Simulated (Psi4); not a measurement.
# H2S (hydrogen sulfide), step by step

Aim: a structure relaxation (singlet H2S, PBE0/def2-SVPD), then a single-point energy (doublet H2S+, UPBE0/def2-SVPD), then a geometry optimisation (doublet H2S+, UPBE0/def2-SVPD), then the energy (doublet H2S−, UPBE0/def2-SVPD), then a structure relaxation (doublet H2S−, UPBE0/def2-SVPD) of H2S. 

The results are computed with Psi4 1.11.

**The experiment to reproduce.**

NIST CCCBDB quotes, for the gas: adiabatic ionisation energy 10.46 eV; dipole moment 0.97 D.

How close the calculation comes is told below.

**1. Starting point**

H2S has 3 atoms, charge 0, and is taken as a singlet. As SMILES, `S`. The shape is that of a PBE0-D4/def2-TZVP optimisation. The run starts from this shape.

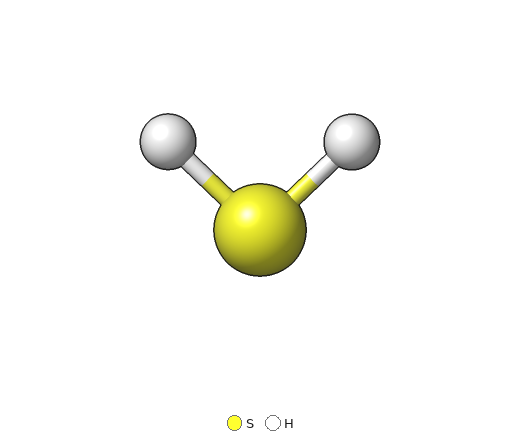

The structure, seen from a chosen angle (sulfur yellow, hydrogen white).

**2. A geometry optimisation at PBE0/def2-SVPD (density fitting) (run 1)**

Contents of job.in:

```
memory 1600 MB

molecule system {
  S
  H 1 R2
  H 1 R3 2 A3

  R2 = 1.341186
  R3 = 1.341266
  A3 = 92.29514
  units angstrom
  symmetry c1
}

set basis def2-SVPD

e = opt('pbe0')
```

The run is started by

```console
$ psi4 job.in job.out -n 1
```

job.out:

```text
[...]
  Running in c1 symmetry.
[...]
  Nuclear repulsion =   12.899079526701611
[...]
  Multiplicity = 1
[...]
  Nalpha       = 9
  Nbeta        = 9
[...]
    Number of basis functions: 43
[...]
   @DF-RKS iter   1:  -399.08987139935607   -1.36810e-01   5.94372e-03 DIIS/ADIIS
[...]
   @DF-RKS iter   6:  -399.12888880782629   -9.66338e-13   4.38868e-09 DIIS
[...]
    Orbital Energies [Eh]
    ---------------------
    Doubly Occupied:
       1A    -89.024528     2A     -8.021690     3A     -5.963938
       4A     -5.960962     5A     -5.954462     6A     -0.764636
       7A     -0.460192     8A     -0.383310     9A     -0.278149
[...]
  @DF-RKS Final Energy:  -399.12888880782629
   => Energetics <=
    Nuclear Repulsion Energy =             12.8149543347781378
    One-Electron Energy =                -576.2477141244811492
    Two-Electron Energy =                 184.1201167425867595
    DFT Exchange-Correlation Energy =     -19.8162457607100251
    Empirical Dispersion Energy =           0.0000000000000000
    VV10 Nonlocal Energy =                  0.0000000000000000
    Total Energy =                       -399.1288888078262858
[...]
 Multipole Moments:
 ------------------------------------------------------------------------------------
     Multipole            Electronic (a.u.)      Nuclear  (a.u.)        Total (a.u.)
 ------------------------------------------------------------------------------------
 L = 1.  Multiply by 2.5417464519 to convert [e a0] to [Debye]
 Dipole X            :          0.8837093           -1.1883668           -0.3046575
 Dipole Y            :          0.8465503           -1.1383969           -0.2918466
 Dipole Z            :         -0.0000000            0.0000000           -0.0000000
 Magnitude           :                                                    0.4218894
[...]
  -Total Gradient:
     Atom            X                  Y                   Z
    ------   -----------------  -----------------  -----------------
       1        0.000012319907     0.000012065648    -0.000000000000
       2       -0.000003852127    -0.000009611296    -0.000000000000
       3       -0.000009507021    -0.000003449889    -0.000000000000
[...]
    Final optimized geometry and variables:
    Molecular point group: c1
    Full point group: Cs
    Geometry (in Angstrom), charge = 0, multiplicity = 1:
    S
    H             1          R2
    H             1          R3      2          A3
    A3        =   92.4606252775
    R2        =    1.3499912415
    R3        =    1.3499907331
    Psi4 run time: 0:00:08.82
[...]
```

The script printed:

```text
Optimizer: Optimization complete!
```

Wall time 11 s (1 thread of AMD EPYC 7R43 (Zen 3), shared host); peak memory 0.31 GiB.

Step by step:

| step | energy from the first frame kept (eV) | largest force (eV/Å) |
| --- | --- | --- |
| 0 | 0.0000 | 0.3107 |
| 1 | -0.0021 | 0.0191 |
| 2 | -0.0021 | 0.0009 |

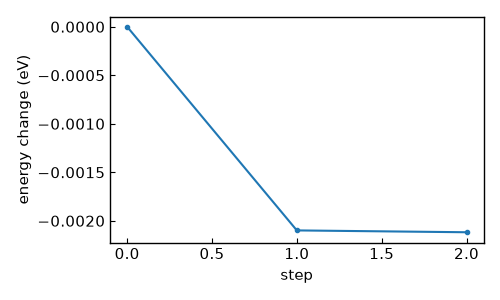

Energy along the run.

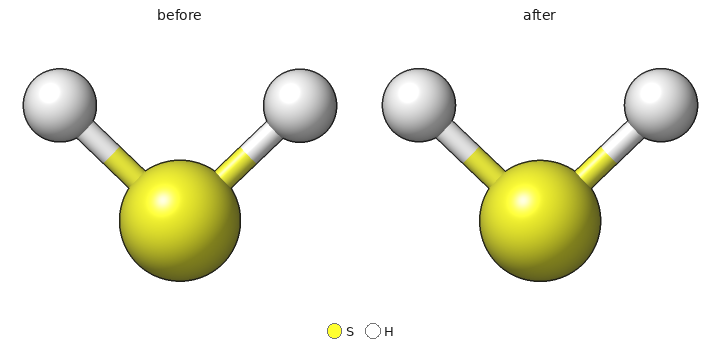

Before and after, at one scale.

After the run. Bond lengths: S1–H2 1.350 Å, S1–H3 1.350 Å. Angles: H2–S1–H3 92.5°.

**3. The doublet cation: a single-point energy at UPBE0/def2-SVPD (density fitting) (run 2)**

Contents of job.inp:

```
memory 1600 mb

molecule m {
  1 2
  S      0.495749    -0.280656     0.244032
  H      0.095539     1.006037     0.161997
  H     -0.598945    -0.723662    -0.410082
  symmetry c1
}

set {
  basis     def2-SVPD
  reference uks
}

energy('pbe0')
```

The run is started by

```console
$ psi4 -n 1 job.inp job.out
```

job.out:

```text
[...]
  Running in c1 symmetry.
[...]
  Nuclear repulsion =   12.814954747734983
[...]
  Multiplicity = 2
[...]
  Nalpha       = 9
  Nbeta        = 8
[...]
    Number of basis functions: 43
[...]
   @DF-UKS iter   1:  -398.74036355171262    2.05314e-01   2.01278e-03 DIIS/ADIIS
[...]
   @DF-UKS iter   7:  -398.74673796125887   -6.36525e-08   8.07884e-07 DIIS
[...]
   @S^2 Observed:                7.550114068E-01
[...]
    Orbital Energies [Eh]
    ---------------------
    Alpha Occupied:
       1A    -89.419335     2A     -8.412796     3A     -6.360988
       4A     -6.349743     5A     -6.346419     6A     -1.133532
       7A     -0.789694     8A     -0.719538     9A     -0.669803
    Alpha Virtual:
      10A     -0.267002    11A     -0.239897    12A     -0.149268
      13A     -0.118419    14A     -0.114886    15A     -0.114646
      16A     -0.108122    17A     -0.095075    18A     -0.092621
      19A      0.029925    20A      0.079990    21A      0.098381
      22A      0.117329    23A      0.118258    24A      0.121807
      25A      0.128009    26A      0.132119    27A      0.333890
[...]
  @DF-UKS Final Energy:  -398.74673796125887
   => Energetics <=
    Nuclear Repulsion Energy =             12.8149547477349834
    One-Electron Energy =                -569.6451712209789093
    Two-Electron Energy =                 177.6749325103082526
    DFT Exchange-Correlation Energy =     -19.5914539983232174
    Empirical Dispersion Energy =           0.0000000000000000
    VV10 Nonlocal Energy =                  0.0000000000000000
    Total Energy =                       -398.7467379612588729
[...]
 Multipole Moments:
 ------------------------------------------------------------------------------------
     Multipole            Electronic (a.u.)      Nuclear  (a.u.)        Total (a.u.)
 ------------------------------------------------------------------------------------
 L = 1.  Multiply by 2.5417464519 to convert [e a0] to [Debye]
 Dipole X            :          0.8663775           -1.4664913           -0.6001138
 Dipole Y            :         -0.4411387            0.7467026            0.3055638
 Dipole Z            :          0.0000000            0.0000000            0.0000000
 Magnitude           :                                                    0.6734284
[...]
```

Run time: 5.1 s. Hardware: 1 thread of AMD EPYC 7R43 (Zen 3), shared host; peak memory 0.28 GiB.

**4. The doublet cation: a structure relaxation at UPBE0/def2-SVPD (density fitting) (run 3)**

Contents of calc.py:

```python
import psi4

psi4.set_memory('1600 MB')
psi4.set_num_threads(1)
psi4.set_output_file('output.dat', False)

molecule = psi4.geometry("""
1 2
S      0.495749    -0.280656     0.244032
H      0.095539     1.006037     0.161997
H     -0.598945    -0.723662    -0.410082
symmetry c1
""")

psi4.set_options({
    'basis': 'def2-SVPD',
    'reference': 'uks',
    'geom_maxiter': 50,
})

e_tot, wfn = psi4.optimize('PBE0', molecule=molecule, return_wfn=True)
print('E =', round(e_tot, 9))
print(molecule.to_string(dtype='xyz', units='Angstrom'))
```

The run is started by

```console
$ python calc.py
```

output.dat, cut to the lines that bear on the results:

```text
[...]
  Running in c1 symmetry.
[...]
  Nuclear repulsion =   12.814954747734983
[...]
  Multiplicity = 2
[...]
  Nalpha       = 9
  Nbeta        = 8
[...]
    Number of basis functions: 43
[...]
   @DF-UKS iter   1:  -398.74036355171262    2.05314e-01   2.01278e-03 ADIIS/DIIS
[...]
   @DF-UKS iter   5:  -398.74718930132127   -2.85354e-11   6.57251e-09 DIIS
[...]
   @S^2 Observed:                7.550783266E-01
[...]
  @DF-UKS Final Energy:  -398.74718930132127
   => Energetics <=
    Nuclear Repulsion Energy =             12.6111384821847796
    One-Electron Energy =                -569.2764116292923973
    Two-Electron Energy =                 177.5000534028246761
    DFT Exchange-Correlation Energy =     -19.5819695570383345
    Empirical Dispersion Energy =           0.0000000000000000
    VV10 Nonlocal Energy =                  0.0000000000000000
    Total Energy =                       -398.7471893013213275
[...]
 Multipole Moments:
 ------------------------------------------------------------------------------------
     Multipole            Electronic (a.u.)      Nuclear  (a.u.)        Total (a.u.)
 ------------------------------------------------------------------------------------
 L = 1.  Multiply by 2.5417464519 to convert [e a0] to [Debye]
 Dipole X            :          0.8674820           -1.4796306           -0.6121485
 Dipole Y            :         -0.4417007            0.7533919            0.3116911
 Dipole Z            :          0.0000000            0.0000000            0.0000000
 Magnitude           :                                                    0.6869332
[...]
  -Total Gradient:
     Atom            X                  Y                   Z
    ------   -----------------  -----------------  -----------------
       1        0.000034970735    -0.000017804647     0.000000000000
       2       -0.000012071251     0.000020492559     0.000000000000
       3       -0.000023674709    -0.000002293186     0.000000000000
[...]
    Final optimized geometry and variables:
    Molecular point group: c1
    Full point group: Cs
    Geometry (in Angstrom), charge = 1, multiplicity = 2:
    S            0.049796182763    -0.025355004112    -0.000000000000
    H           -0.337586634159     1.290430765348     0.000000000000
    H           -1.242139060889    -0.486072895517     0.000000000000
[...]
```

The script printed:

```text
Optimizer: Optimization complete!
E = -398.747189301
3
1 2 H2S
S                     0.049796182763    -0.025355004112     0.000000000000
H                    -0.337586634159     1.290430765348     0.000000000000
H                    -1.242139060889    -0.486072895517     0.000000000000
```

Wall time 14 s (1 thread of AMD EPYC 7R43 (Zen 3), shared host); peak memory 0.31 GiB.

The path in brief:

| step | energy from the first frame kept (eV) | largest force (eV/Å) |
| --- | --- | --- |
| 0 | 0.0000 | 0.6922 |
| 1 | -0.0122 | 0.0205 |
| 2 | -0.0123 | 0.0020 |

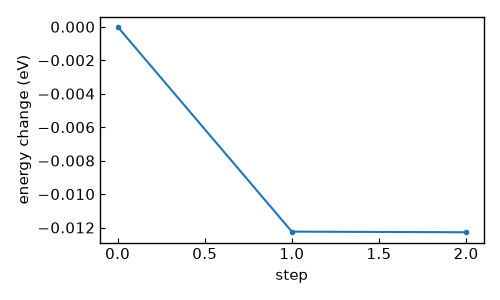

Energy along the run.

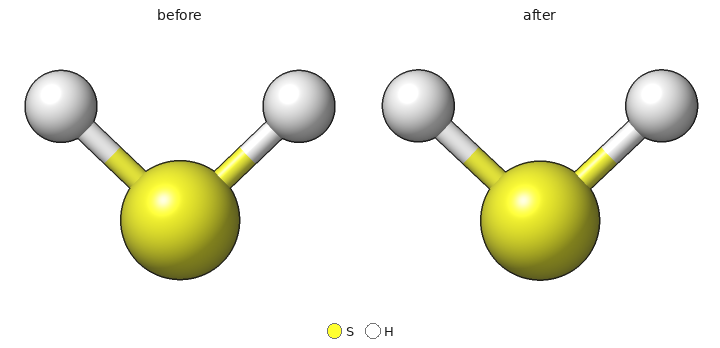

Before and after, at one scale.

After the run. Bond lengths: S1–H2 1.372 Å, S1–H3 1.372 Å. Angles: H2–S1–H3 93.2°.

**5. The doublet anion: a single-point energy at UPBE0/def2-SVPD (density fitting) (run 4)**

Contents of calc.dat:

```
memory 1600 MB

molecule {
  -1 2
  S      0.93682984    -0.53036298     0.46115365
  H      0.18054254     1.90113440     0.30612996
  H     -1.13184201    -1.36752299    -0.77494267
  units bohr
  symmetry c1
}

set {
  reference uks
}

e_tot, wfn = energy("pbe0/def2-SVPD", return_wfn=True)
```

The run is started by

```console
$ psi4 calc.dat calc.out -n 1
```

calc.out:

```text
[...]
  Running in c1 symmetry.
[...]
  Nuclear repulsion =   12.814954733537546
[...]
  Multiplicity = 2
[...]
  Nalpha       = 10
  Nbeta        = 9
[...]
    Number of basis functions: 43
[...]
   @DF-UKS iter   1:  -398.90994049166198    3.57367e-02   9.29945e-03 ADIIS/DIIS
[...]
   @DF-UKS iter   9:  -399.07985914921329   -3.18693e-08   3.06471e-07 DIIS
[...]
   @S^2 Observed:                7.506602009E-01
[...]
    Orbital Energies [Eh]
    ---------------------
    Alpha Occupied:
       1A    -88.822378     2A     -7.821934     3A     -5.763530
       4A     -5.760564     5A     -5.754947     6A     -0.569209
       7A     -0.262953     8A     -0.193149     9A     -0.089182
      10A      0.096582
    Alpha Virtual:
      11A      0.160926    12A      0.178195    13A      0.192309
      14A      0.193976    15A      0.268569    16A      0.302745
      17A      0.318566    18A      0.325356    19A      0.404428
      20A      0.422830    21A      0.461172    22A      0.474694
      23A      0.477630    24A      0.480526    25A      0.483695
[...]
  @DF-UKS Final Energy:  -399.07985914921329
   => Energetics <=
    Nuclear Repulsion Energy =             12.8149547335375456
    One-Electron Energy =                -579.7528805108404413
    Two-Electron Energy =                 187.7697305317248038
    DFT Exchange-Correlation Energy =     -19.9116639036351764
    Empirical Dispersion Energy =           0.0000000000000000
    VV10 Nonlocal Energy =                  0.0000000000000000
    Total Energy =                       -399.0798591492132914
[...]
 Multipole Moments:
 ------------------------------------------------------------------------------------
     Multipole            Electronic (a.u.)      Nuclear  (a.u.)        Total (a.u.)
 ------------------------------------------------------------------------------------
 L = 1.  Multiply by 2.5417464519 to convert [e a0] to [Debye]
 Dipole X            :          2.8209408           -1.4664913            1.3544495
 Dipole Y            :         -1.4363416            0.7467026           -0.6896390
 Dipole Z            :          0.0000000            0.0000000            0.0000000
 Magnitude           :                                                    1.5199130
[...]
```

It took 5.4 s on 1 thread of AMD EPYC 7R43 (Zen 3), shared host; peak memory 0.27 GiB.

**6. The doublet anion: a geometry optimisation at UPBE0/def2-SVPD (density fitting) (run 5)**

Contents of h2s.inp:

```
memory 1600 MB

molecule mol {
  -1 2
  S
  H 1 r2
  H 1 r3 2 a3

  r2 = 1.349991
  r3 = 1.349991
  a3 = 92.46066
  symmetry c1
}

set basis def2-SVPD
set reference uks
set geom_maxiter 50

energy_value, wavefunction = opt("pbe0", return_wfn=True)
print_variables()
```

The run is started by

```console
$ psi4 -i h2s.inp -o h2s.out -n 1
```

h2s.out:

```text
[...]
  Running in c1 symmetry.
[...]
  Nuclear repulsion =   12.814954135128065
[...]
  Multiplicity = 2
[...]
  Nalpha       = 10
  Nbeta        = 9
[...]
    Number of basis functions: 43
[...]
   @DF-UKS iter   1:  -398.90994050390418    3.57366e-02   9.29945e-03 DIIS/ADIIS
[...]
   @DF-UKS iter   8:  -399.08079893194900   -5.91172e-12   3.78100e-09 DIIS
[...]
   @S^2 Observed:                7.508413036E-01
[...]
    Orbital Energies [Eh]
    ---------------------
    Alpha Occupied:
       1A    -88.821099     2A     -7.819549     3A     -5.761277
       4A     -5.758169     5A     -5.752562     6A     -0.557955
       7A     -0.256452     8A     -0.184706     9A     -0.085303
      10A      0.095456
    Alpha Virtual:
      11A      0.162901    12A      0.179542    13A      0.191162
      14A      0.195422    15A      0.261047    16A      0.305085
      17A      0.318702    18A      0.327615    19A      0.402930
      20A      0.424797    21A      0.457760    22A      0.471197
      23A      0.472495    24A      0.482520    25A      0.483840
[...]
  @DF-UKS Final Energy:  -399.08079893194900
   => Energetics <=
    Nuclear Repulsion Energy =             12.4787526867715286
    One-Electron Energy =                -579.1754253355243236
    Two-Electron Energy =                 187.5155016004970037
    DFT Exchange-Correlation Energy =     -19.8996278836931353
    Empirical Dispersion Energy =           0.0000000000000000
    VV10 Nonlocal Energy =                  0.0000000000000000
    Total Energy =                       -399.0807989319489479
[...]
 Multipole Moments:
 ------------------------------------------------------------------------------------
     Multipole            Electronic (a.u.)      Nuclear  (a.u.)        Total (a.u.)
 ------------------------------------------------------------------------------------
 L = 1.  Multiply by 2.5417464519 to convert [e a0] to [Debye]
 Dipole X            :          0.0000000            0.0000000            0.0000000
 Dipole Y            :          0.0000000            0.0000000            0.0000000
 Dipole Z            :         -2.9873673            1.6506725           -1.3366948
 Magnitude           :                                                    1.3366948
[...]
  -Total Gradient:
     Atom            X                  Y                   Z
    ------   -----------------  -----------------  -----------------
       1        0.000000000000    -0.000000000005     0.000019986651
       2       -0.000000000000     0.000068437023    -0.000009462322
       3       -0.000000000000    -0.000068437018    -0.000009462305
[...]
    Final optimized geometry and variables:
    Molecular point group: c1
    Full point group: C2v
    Geometry (in Angstrom), charge = -1, multiplicity = 2:
    S
    H             1          r2
    H             1          r3      2          a3
    a3        =   94.9430481205
    r2        =    1.3857720630
    r3        =    1.3857720633
  Variable Map:
  ----------------------------------------------------------------------------
  "CURRENT ENERGY"              =>    -399.080798931949
[...]
```

On the terminal:

```text
Optimizer: Optimization complete!
```

It took 20 s on 1 thread of AMD EPYC 7R43 (Zen 3), shared host; peak memory 0.31 GiB.

Step by step:

| step | energy from the first frame kept (eV) | largest force (eV/Å) |
| --- | --- | --- |
| 0 | 0.0000 | 0.8174 |
| 1 | -0.0239 | 0.1474 |
| 2 | -0.0255 | 0.0215 |
| 3 | -0.0256 | 0.0035 |

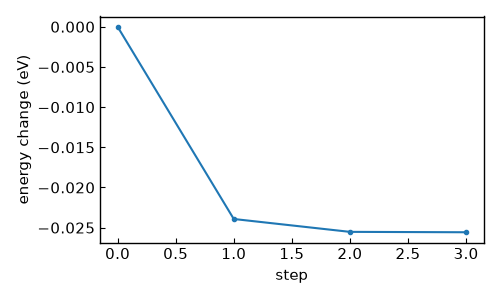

Energy along the run.

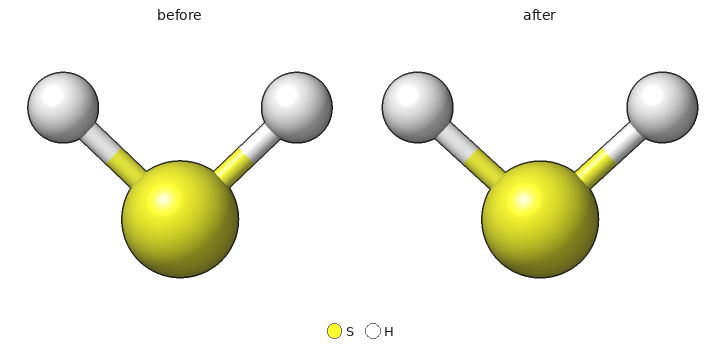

Before and after, at one scale.

After the run. Bond lengths: S1–H2 1.386 Å, S1–H3 1.386 Å. Angles: H2–S1–H3 94.9°.

**7. Summary of results**

```
                                                               quantity          value
                         run 1, PBE0/def2-SVPD: total energy at the end  -399.12889 Eh
                                   run 1, PBE0/def2-SVPD: dipole moment         1.07 D
                                     run 1, PBE0/def2-SVPD: HOMO energy       -7.57 eV
                                     run 1, PBE0/def2-SVPD: LUMO energy        0.07 eV
                                   run 1, PBE0/def2-SVPD: HOMO–LUMO gap        7.64 eV
                                    doublet cation, run 2: total energy  -398.74674 Eh
              doublet cation, run 2: HOMO energy (highest over α and β)      -18.23 eV
               doublet cation, run 2: LUMO energy (lowest over α and β)      -13.17 eV
                                            doublet cation, run 2: ⟨S²⟩          0.755
                         doublet cation, run 3: total energy at the end  -398.74719 Eh
              doublet cation, run 3: HOMO energy (highest over α and β)      -18.18 eV
               doublet cation, run 3: LUMO energy (lowest over α and β)      -13.13 eV
                                            doublet cation, run 3: ⟨S²⟩          0.755
                                     doublet anion, run 4: total energy  -399.07986 Eh
               doublet anion, run 4: HOMO energy (highest over α and β)        2.63 eV
                doublet anion, run 4: LUMO energy (lowest over α and β)        4.29 eV
                                             doublet anion, run 4: ⟨S²⟩          0.751
                          doublet anion, run 5: total energy at the end  -399.08080 Eh
               doublet anion, run 5: HOMO energy (highest over α and β)        2.60 eV
                doublet anion, run 5: LUMO energy (lowest over α and β)        4.28 eV
                                             doublet anion, run 5: ⟨S²⟩          0.751
 adiabatic electron affinity (to the doublet anion, no zero-point term)      -1.309 eV
adiabatic ionisation energy (to the doublet cation, no zero-point term)      10.387 eV
```

**Reading.** The adiabatic electron affinity (to the doublet anion, no zero-point term) is −1.31 eV (−126 kJ/mol). A negative value puts this state of the anion above the relaxed parent: the electron is not bound at this level, and such a value depends on the basis. The adiabatic ionisation energy (to the doublet cation, no zero-point term) is 10.39 eV (1002 kJ/mol). The measured adiabatic value is 10.46 eV (NIST CCCBDB), which includes the change in zero-point energy. The optimisation (run 1, PBE0/def2-SVPD) took 3 steps and changed the energy by -0.002 eV. At PBE0/def2-SVPD: The measured dipole moment is 0.97 D (NIST CCCBDB); the computed value is 0.10 D (11 %) too high.
